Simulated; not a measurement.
# Zone-centre vibrations of HfS₂

HfS₂ (space group P3̄m1, No. 164); a = 3.593 Å and c = 5.946 Å. The modes were computed with PBEsol by linear response (a plane-wave cutoff of 420 eV and 9 × 9 × 4 k-points), at the computed lattice constants. Each line is drawn with a width of 8 cm⁻¹, chosen for the plot; the lines are those of transverse modes, and the longitudinal ones of polar modes lie higher.

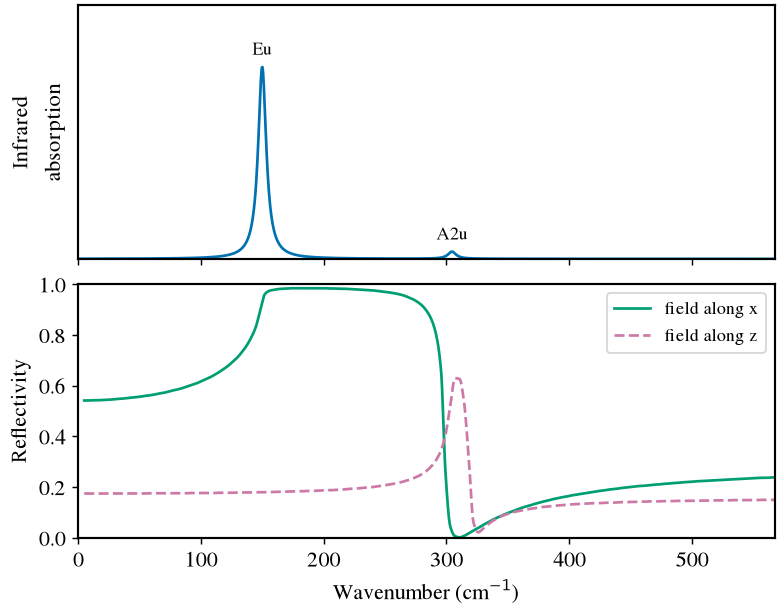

Of the 9 modes at the zone centre three are acoustic. The other 6 lie at four frequencies. The strongest infrared line is the Eu one at 150.0 cm⁻¹. With the field along x more than 80 % of the light is reflected from about 140 to 290 cm⁻¹: the reststrahlen band. The reflectivity treats each mode as an oscillator whose damping is assumed to be 2 % of its frequency.

```
frequency (cm⁻¹)  modes  symmetry  infrared (strongest = 100)
           150.0      2        Eu                         100
           257.4      2        Eg                           0
           304.6      1       A2u                         3.7
           323.4      1       A1g                           0
```

Its layers are held together partly by dispersion forces, which PBEsol leaves out, so spacings and soft modes between them are uncertain.

The run (DFPT phonons, PBEsol, HfS2, 3 atoms, k-mesh 9×9×4, cutoff 420 eV) took 91 s on 4 threads of Arm Neoverse V2, shared host.
